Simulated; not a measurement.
# FePt3: single-point calculation (part 1 of 2)

FePt3 (interface cell, 16 atoms in the cell), computed with DFT PBE, scalar-relativistic, plane waves, PAW, spin-polarised.

The structure derives from an entry of the Crystallography Open Database. It belongs to a series of runs on one base structure; here: antiphase boundary on (0 0 1), shift by [0.5, 0, 0.5] of the cube, relaxed, on a denser mesh. Figures and captions count atoms from 1; the log counts them from 0 in places.

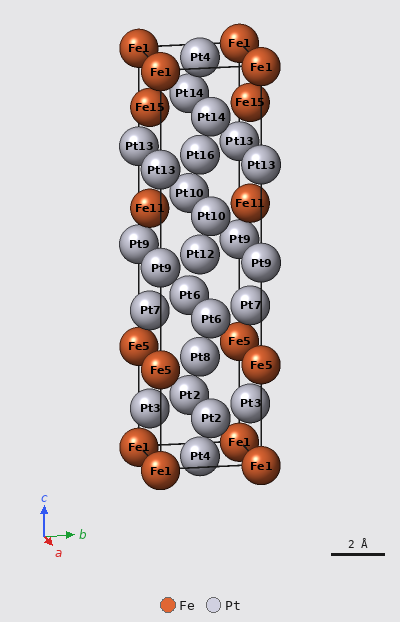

The structure (spheres-only view of the cell of the calculation, seen slightly off an axis; atoms are numbered from 1 in the order of the input).

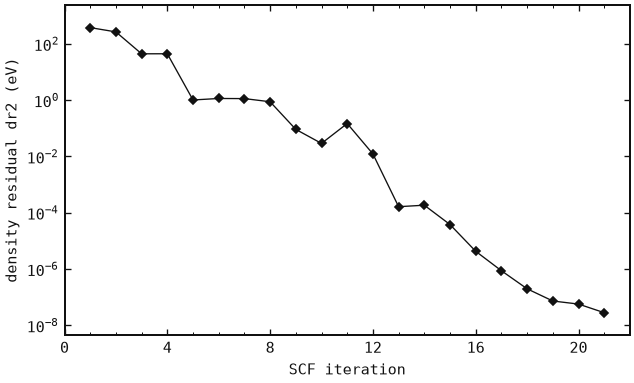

Convergence of the self-consistent field: density residual dr2 against the SCF iteration. The residual comes down, with one marked jump up, by a factor of about 5, at step 11.

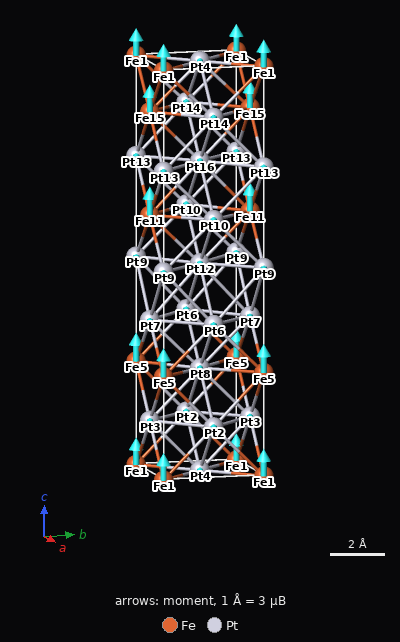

Magnetic moments of the sites as teal arrows (ball-and-stick view of the cell of the calculation, seen slightly off an axis; atoms are numbered from 1 in the order of the input); small moments hardly show. The run is collinear, so the axis drawn is arbitrary. Site moments: Fe5, Fe11 (3.30 μB); Fe1, Fe15 (3.14 μB); Pt4, Pt8, Pt10, Pt14 (0.36 μB); Pt2, Pt16 (0.35 μB); Pt3, Pt6, Pt12, Pt13 (0.33 μB); Pt7, Pt9 (0.27 μB). They are counted near the atoms and needn't add up to the moment of the cell.

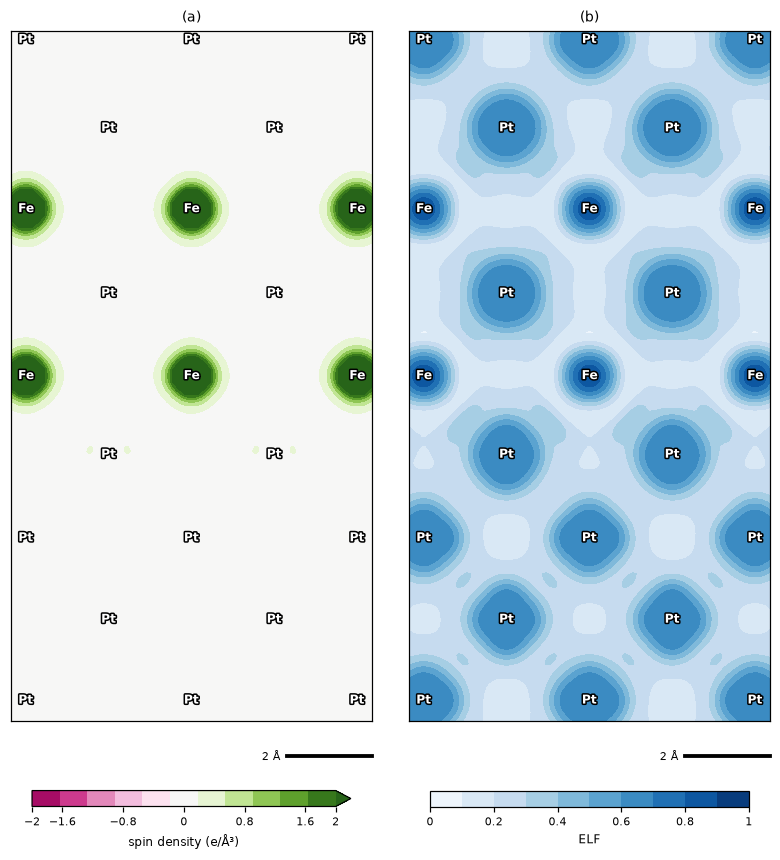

(a) spin density (up minus down); (b) electron localisation function on the (100) plane of the calculation cell. Pt–Pt (2.74 Å): the ELF is about 0.30 at the midpoint (no localised pair between them). Fe–Pt (2.76 Å): the ELF is about 0.30 at the midpoint (no localised pair between them). Pt–Pt (2.86 Å): the ELF is about 0.25 at the midpoint (no localised pair between them). Pt–Pt (2.86 Å): the ELF is about 0.25 at the midpoint (no shared electron pair). The strong features right at Fe and Pt lie inside the PAW spheres (semicore, d or f shells) and say nothing about bonding. The cell of the calculation (16 atoms) carries 16.7 μB net. Core electrons are frozen (PAW), so the fields are smoothed inside the atomic spheres.

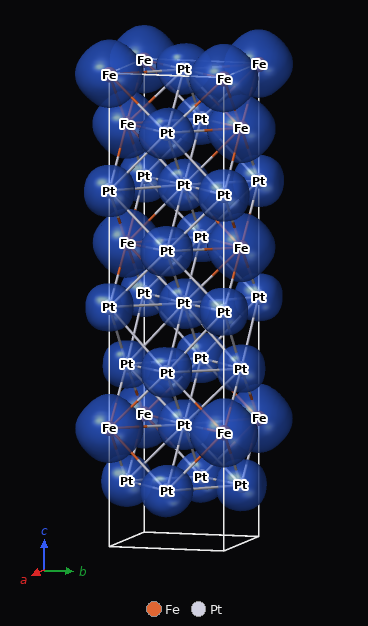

Isosurfaces of the spin density at +0.05 (blue) and −0.05 e/Å³ (red), seen slightly off an axis. Sticks mark near contacts. The outline is the calculation cell. The cell of the calculation (16 atoms) carries 16.7 μB net. Only one sign reaches the isovalue.

The input and output of the run follow.

Input file
```yaml
crystal:
  lattice:
    - [3.9120742715, 0.0, 0.0]
    - [0.0, 3.9120742715, 0.0]
    - [0.0, 0.0, 15.6051911277]
  atoms:
    - { symbol: Fe, position: [0.0, 0.0, -0.0030730789], spin: 3.46 }
    - { symbol: Pt, position: [0.0, 0.5, 0.1217151387], spin: 0.39 }
    - { symbol: Pt, position: [0.5, 0.0, 0.1235413146], spin: 0.37 }
    - { symbol: Pt, position: [0.5, 0.5, -0.002819012], spin: 0.39 }
    - { symbol: Fe, position: [0.0, 0.0, 0.2496041214], spin: 3.64 }
    - { symbol: Pt, position: [0.0, 0.5, 0.3718628964], spin: 0.37 }
    - { symbol: Pt, position: [0.5, 0.0, 0.3692802978], spin: 0.31 }
    - { symbol: Pt, position: [0.5, 0.5, 0.2468753868], spin: 0.4 }
    - { symbol: Pt, position: [0.0, 0.0, 0.5057197022], spin: 0.31 }
    - { symbol: Pt, position: [0.0, 0.5, 0.6281246132], spin: 0.4 }
    - { symbol: Fe, position: [0.5, 0.0, 0.6253958786], spin: 3.64 }
    - { symbol: Pt, position: [0.5, 0.5, 0.5031371036], spin: 0.37 }
    - { symbol: Pt, position: [0.0, 0.0, 0.7514586854], spin: 0.37 }
    - { symbol: Pt, position: [0.0, 0.5, 0.877819012], spin: 0.39 }
    - { symbol: Fe, position: [0.5, 0.0, 0.8780730789], spin: 3.46 }
    - { symbol: Pt, position: [0.5, 0.5, 0.7532848613], spin: 0.39 }
basis:
  ecutwfc: 420
kpoints:
  mp_grid: { grid: [16, 16, 6] }
hamiltonian:
  xc: pbe
scf:
  occupations: { method: gaussian, width: 0.1 }
  lower_state_search: "off"
output:
  forces: true
  stress: true
  eigenvalues: true
  populations: true
  write_density: true
  write_potential: true
  elf: true
  volumetric_format: npy
magnetization:
  spin_polarized: true
```

Command:
```bash
dft run input.yaml --threads 4 --pin off --max-ram 11264MiB --backend cpu --events-out ev --progress --plain --runs-dir out
```

What the program printed
```
Engine: dft, x86_64-unknown-linux-gnu
Pseudopotentials: kind: paw
Pseudopotential: Fe, paw, valence charge 16, recommended cutoff 420 eV (normal), Fe.paw
Pseudopotential: Pt, paw, valence charge 18, recommended cutoff 420 eV (normal), Pt.paw
Functional definition: PBE
  parameter kappa = 0.804
  parameter beta = 0.06672455060314922
  exchange = pbe_x(kappa = kappa, mu = beta*pi^2/3)
  correlation = pbe_c(beta = beta)
Crystal: 16 atoms, lattice volume = 238.827 Å³
Basis set: ecut = 420 eV, 4701 PW (Γ), exchange–correlation on 54×54×216 points (8 copies of the dense FFT grid, shifted against one another)
Bands: 180, of which v1, the nominal top of the filled ones, is band 140 counted from 1 (139 counted from 0)
Symmetry: 8 space group operations
Space group: Pmma (ITA 51), of the structure as read, at distance tolerance 6.2e-5 Å
Magnetic group: BNS 51.289 (UNI 387), of the structure as read, at distance tolerance 6.2e-5 Å
k-points: 324 of 1536
Non-local potential: Fe, projectors of the file, l = 0: 3, l = 1: 2, l = 2: 3, l = 3: 1
Non-local potential: Pt, projectors of the file, l = 0: 3, l = 1: 2, l = 2: 2, l = 3: 1
PAW form: soft (Blöchl's): semilocal exchange-correlation on the pseudo side does not see the compensation charge
PAW one-centre angular grid: Fe, 590 points (default); XC on 64 Gauss nodes
PAW one-centre angular grid: Pt, 590 points (default); XC on 64 Gauss nodes
Initial density: superposition of atomic densities (chi_scale 0.1, normalization cell)
Starting moments: Σ|m| = 18.66 μB on 16 of 16 sites
Initial wavefunctions: pseudopotential atomic-orbital guess
Functional: x = pbe(κ = 0.804, μ = 0.2195149727645171), c = pbe(β = 0.06672455060314922)
SCF iter   1: F=—  HF=-168217.424265 eV  |F-HF|=—  |Δ(HF+E_count)|=         —  Δρ=2.24e-1 (↑7.83e-2 ↓2.24e-1)  dr2=3.76e2  dr2_m=2.23e1  M=9.143 μB ∫|m|=9.397 μB  β_m=0.30  ethr=3.10e-3  ⟨swp⟩=8.4  Hψ=400628  notcnv=0  defer=7879
preconditioner: auto → Kerker (q_TF=auto, 2.802 Å⁻¹)  [metal: Δε(μ)=0.000 eV  Ē_g=9.058 eV  σ=0.100 eV  W_gap=0.00  n_scr=92 (ndim 8)  ℏωp=29.6 eV  f_vac=0.000  D(μ)=18.92/eV (n_scr^D=222)]
spin=Collinear: Kerker preconditioning applied to the charge; magnetization (m = ρ↑ − ρ↓) channel mixes plain (no charge-response kernel on spin).
SCF iter   2: F=—  HF=-168215.106474 eV  |F-HF|=—  |Δ(HF+E_count)|=    2.32e0  Δρ=1.45e-1 (↑1.43e-1 ↓1.45e-1)  dr2=2.65e2  dr2_m=1.47e0  M=14.532 μB ∫|m|=14.729 μB  β_m=0.30  ethr=3.10e-3  ⟨swp⟩=4.0  Hψ=232097  notcnv=0  defer=17170
SCF iter   3: F=—  HF=-168202.820513 eV  |F-HF|=—  |Δ(HF+E_count)|=    1.23e1  Δρ=5.93e-2 (↑3.03e-2 ↓5.93e-2)  dr2=4.41e1  dr2_m=8.03e-1  M=14.729 μB ∫|m|=15.055 μB  β_m=0.30  ethr=3.10e-3  ⟨swp⟩=3.1  Hψ=223074  notcnv=0  defer=16176
SCF iter   4: F=—  HF=-168202.418129 eV  |F-HF|=—  |Δ(HF+E_count)|=   4.02e-1  Δρ=9.27e-2 (↑2.58e-2 ↓9.27e-2)  dr2=4.43e1  dr2_m=3.12e0  M=13.660 μB ∫|m|=14.073 μB  β_m=0.30  ethr=3.10e-3  ⟨swp⟩=2.2  Hψ=211058  notcnv=0  defer=16375
SCF iter   5: F=—  HF=-168200.858887 eV  |F-HF|=—  |Δ(HF+E_count)|=    1.56e0  Δρ=3.39e-2 (↑2.32e-2 ↓3.39e-2)  dr2=1.01e0  dr2_m=1.62e0  M=16.073 μB ∫|m|=16.508 μB  β_m=1.00  ethr=3.10e-3  ⟨swp⟩=2.2  Hψ=155387  notcnv=0  defer=16370
SCF iter   6: F=—  HF=-168200.743142 eV  |F-HF|=—  |Δ(HF+E_count)|=   1.16e-1  Δρ=1.53e-2 (↑5.52e-3 ↓1.53e-2)  dr2=1.14e0  dr2_m=8.12e-2  M=16.427 μB ∫|m|=17.067 μB  β_m=1.00  ethr=3.60e-4  ⟨swp⟩=2.0  Hψ=211499  notcnv=0  defer=16379
SCF iter   7: F=—  HF=-168200.875942 eV  |F-HF|=—  |Δ(HF+E_count)|=   1.33e-1  Δρ=1.37e-2 (↑4.88e-3 ↓1.37e-2)  dr2=1.13e0  dr2_m=9.33e-2  M=15.985 μB ∫|m|=16.705 μB  β_m=0.30  ethr=3.60e-4  ⟨swp⟩=2.1  Hψ=128090  notcnv=0  defer=16371
Mixer restart at iter 7: flushing history
spin-set hold released at iteration 7 (site moments contracting): the magnetisation degrees of freedom join the quasi-Newton model from the next iteration; the mixer history was flushed
SCF iter   8: F=—  HF=-168201.026972 eV  |F-HF|=—  |Δ(HF+E_count)|=   1.51e-1  Δρ=1.19e-2 (↑3.95e-3 ↓1.19e-2)  dr2=8.73e-1  dr2_m=5.05e-2  M=16.640 μB ∫|m|=17.350 μB  β_m=0.27  ethr=3.60e-4  ⟨swp⟩=2.1  Hψ=127350  notcnv=0  defer=16326
SCF iter   9: F=—  HF=-168201.037010 eV  |F-HF|=—  |Δ(HF+E_count)|=   1.00e-2  Δρ=3.76e-3 (↑2.53e-3 ↓3.76e-3)  dr2=9.10e-2  dr2_m=1.09e-2  M=16.325 μB ∫|m|=17.055 μB  β_m=0.17  ethr=3.12e-4  ⟨swp⟩=2.0  Hψ=129808  notcnv=0  defer=16276
SCF iter  10: F=—  HF=-168201.109103 eV  |F-HF|=—  |Δ(HF+E_count)|=   7.21e-2  Δρ=2.02e-3 (↑2.02e-3 ↓1.80e-3)  dr2=2.89e-2  dr2_m=4.78e-3  M=16.497 μB ∫|m|=17.240 μB  β_m=0.33  ethr=3.25e-5  ⟨swp⟩=1.5  Hψ=108445  notcnv=0  defer=16276
SCF iter  11: F=—  HF=-168201.159692 eV  |F-HF|=—  |Δ(HF+E_count)|=   5.06e-2  Δρ=5.01e-3 (↑1.97e-3 ↓5.01e-3)  dr2=1.47e-1  dr2_m=1.32e-2  M=16.596 μB ∫|m|=17.366 μB  β_m=0.28  ethr=1.03e-5  ⟨swp⟩=2.0  Hψ=189775  notcnv=0  defer=16276
SCF iter  12: F=—  HF=-168201.155789 eV  |F-HF|=—  |Δ(HF+E_count)|=   3.90e-3  Δρ=1.73e-3 (↑9.06e-4 ↓1.73e-3)  dr2=1.22e-2  dr2_m=3.38e-3  M=16.657 μB ∫|m|=17.435 μB  β_m=0.38  ethr=1.03e-5  ⟨swp⟩=2.0  Hψ=121791  notcnv=0  defer=16251
SCF iter  13: F=—  HF=-168201.156100 eV  |F-HF|=—  |Δ(HF+E_count)|=   3.11e-4  Δρ=2.46e-4 (↑1.83e-4 ↓2.46e-4)  dr2=1.63e-4  dr2_m=4.05e-5  M=16.649 μB ∫|m|=17.434 μB  β_m=0.69  ethr=4.34e-6  ⟨swp⟩=1.0  Hψ=101339  notcnv=0  defer=16230
SCF iter  14: F=—  HF=-168201.156142 eV  |F-HF|=—  |Δ(HF+E_count)|=   4.17e-5  Δρ=2.51e-4 (↑7.26e-5 ↓2.51e-4)  dr2=1.84e-4  dr2_m=3.37e-5  M=16.653 μB ∫|m|=17.441 μB  β_m=0.84  ethr=5.81e-8  ⟨swp⟩=2.1  Hψ=163479  notcnv=0  defer=16224
SCF iter  15: F=—  HF=-168201.156151 eV  |F-HF|=—  |Δ(HF+E_count)|=   9.83e-6  Δρ=7.33e-5 (↑4.52e-5 ↓7.33e-5)  dr2=3.78e-5  dr2_m=3.14e-6  M=16.664 μB ∫|m|=17.452 μB  β_m=0.83  ethr=5.81e-8  ⟨swp⟩=2.0  Hψ=116061  notcnv=0  defer=16224
SCF iter  16: F=—  HF=-168201.157218 eV  |F-HF|=—  |Δ(HF+E_count)|=   1.07e-3  Δρ=2.94e-5 (↑1.86e-5 ↓2.94e-5)  dr2=4.24e-6  dr2_m=6.15e-7  M=16.665 μB ∫|m|=17.454 μB  β_m=0.77  ethr=1.35e-8  ⟨swp⟩=1.7  Hψ=114454  notcnv=0  defer=16229
SCF iter  17: F=—  HF=-168201.157218 eV  |F-HF|=—  |Δ(HF+E_count)|=   9.35e-8  Δρ=1.26e-5 (↑7.73e-6 ↓1.26e-5)  dr2=8.64e-7  dr2_m=1.10e-7  M=16.666 μB ∫|m|=17.455 μB  β_m=0.89  ethr=1.51e-9  ⟨swp⟩=2.0  Hψ=123255  notcnv=0  defer=16229
SCF iter  18: F=—  HF=-168201.157218 eV  |F-HF|=—  |Δ(HF+E_count)|=   4.94e-8  Δρ=6.55e-6 (↑3.66e-6 ↓6.55e-6)  dr2=1.97e-7  dr2_m=2.60e-8  M=16.667 μB ∫|m|=17.456 μB  β_m=0.85  ethr=3.09e-10  ⟨swp⟩=1.8  Hψ=107953  notcnv=0  defer=16229
iter 19 met the thresholds in force, and the SCF goes on: an eigenvalue changes by 15.69 meV, over its tolerance of 10.00 meV (output.eigenvalues, Limitations)
SCF iter  19: F=-168201.157218 eV  HF=-168201.157218 eV  |F-HF|=7.02e-8  |Δ(HF+E_count)|=   1.51e-9  Δρ=4.05e-6 (↑1.75e-6 ↓4.05e-6)  dr2=7.26e-8  dr2_m=7.60e-9  M=16.667 μB ∫|m|=17.456 μB  β_m=0.78  ethr=3.57e-11  ⟨swp⟩=22.3  Hψ=742358  notcnv=0
iter 20 met the thresholds in force, and the SCF goes on: an eigenvalue changes by 15.69 meV, over its tolerance of 10.00 meV (output.eigenvalues, Limitations)
SCF iter  20: F=-168201.157218 eV  HF=-168201.157218 eV  |F-HF|=5.40e-8  |Δ(HF+E_count)|=   1.98e-9  Δρ=2.63e-6 (↑8.62e-7 ↓2.63e-6)  dr2=5.65e-8  dr2_m=1.88e-9  M=16.667 μB ∫|m|=17.456 μB  β_m=0.74  ethr=2.59e-11  ⟨swp⟩=5.0  Hψ=543504  notcnv=0
SCF iter  21: F=-168201.157218 eV  HF=-168201.157218 eV  |F-HF|=2.72e-8  |Δ(HF+E_count)|=  4.66e-10  Δρ=1.93e-6 (↑7.10e-7 ↓1.93e-6)  dr2=2.79e-8  dr2_m=9.19e-10  M=16.667 μB ∫|m|=17.456 μB  ethr=2.02e-11  ⟨swp⟩=4.0  Hψ=456395  notcnv=0
SCF 1 converged in 21 iterations: F = -168201.157218 eV  dr2 = 2.79e-8
  greatest PAW one-centre occupation: 1.003 electrons in one spin orbital (limit 2), on the Fe atom at site 10 (counted from 0), in its partial waves of l = 1
SCF converged after 21 iterations
an eigenvalue changed by more than its tolerance at an iteration that met the thresholds in force, so the SCF went on 2 times: the last check was not made
the last check of whether an eigenvalue changes by more than its tolerance under the output density was not made (no_room)
Magnetization: 16.6666 μB (148.3333 up, 131.6667 down)
Absolute magnetization: 17.4588 μB (∫|ρ↑−ρ↓|, with the PAW one-centre terms)
Spin contamination: 0.5193 ħ² per cell (⟨S²⟩ above its minimum at these occupations)
Per-site moments (μB) at R_I (Å): [(3.1411077352350705, 1.1119251276320772), (0.35019152930868547, 1.1373937894474242), (0.3335687221613931, 1.1319623625444968), (0.35838590766640577, 1.1130510694929705), (3.3041378951752285, 1.1155740106469634), (0.32713065637496036, 1.1271184247546124), (0.2725730149812071, 1.1155740106469634), (0.3586171721305321, 1.1277754570421086), (0.2725730149812064, 1.1155740106469636), (0.35861717213053257, 1.1277754570421086), (3.3041378951752267, 1.1155740106469636), (0.3271306563749604, 1.1271184247546127), (0.33356872216139394, 1.1319623625444972), (0.35838590766640727, 1.1130510694929712), (3.141107735235068, 1.1119251276320772), (0.35019152930868525, 1.1373937894474238)]
Free energy (F): -168201.157218 eV
Harris-Foulkes:  -168201.157218 eV  (|F-HF|=2.72e-8)
Internal energy: -168201.083932 eV  (E = F + TS)
E sigma→0 (E₀):  -168201.120575 eV
Entropy (-TS):   -0.073285 eV (-4.580 meV/atom)
Fermi energy:    21.239246 eV
--- Per-component energies (eV) ---
  E_band       = -2724.664849
  E_kinetic    = 9024.096317
  E_local      = -26992.241022  (includes V_loc(G=0)·N_el)
  E_nonlocal   = 3289.325487
  E_hartree    = 10428.526155
  E_xc         = -3607.545889
  E_vxc        = -4233.937103  (∫ρ·V_xc dr)
  E_paw        = -118920.944526  (= ΣΔE_a)
  E_vpaw       = -4668.959973  (= ΣTr[D̂ρ^β])
  E_aug_tail   = 0.006130  (compensation charges beyond the density's cutoff)
  E_ewald      = -41422.306583
  E_smearing   = -0.073285  (= −TS)
  E_closure    = 0.000000  (closes the sum)
  Σ components = -168201.157218   (vs F -168201.157218, Δ=0.00e0)
```

Run time: the PBE single point behind this (16 atoms in its input) needed 6.6 min of wall time on 4 threads of AMD EPYC 9R45 (Zen 5), with a peak memory of 11 GiB. The host was shared, and the program was a development build.
